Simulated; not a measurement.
# Surface and inner atoms of Ag: density of states

A free-standing slab of Ag with (100) faces, 10 atomic layers thick. Calculated with the PBEsol functional (a plane-wave cutoff of 420 eV and 18 × 18 × 1 k-points). Curves are smoothed (Gaussian, σ = 0.15 eV).

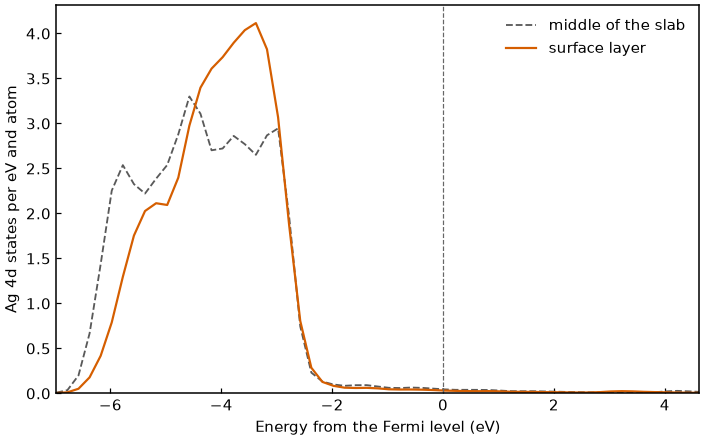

In the range drawn the filled Ag 4d states of a surface atom lie at −4.07 eV on average, those of an atom in the middle of the slab at −4.34 eV. At the Fermi level the surface atom has 0.032 Ag 4d states per eV, the inner one 0.046.

So thin a slab has no true bulk in its middle.

Measured cost: 22 s on 8 threads of Arm Neoverse V2, shared host (SCF, states at listed k-points and DOS, PBEsol, Ag, 10 atoms, k-mesh 18×18×1, cutoff 420 eV).
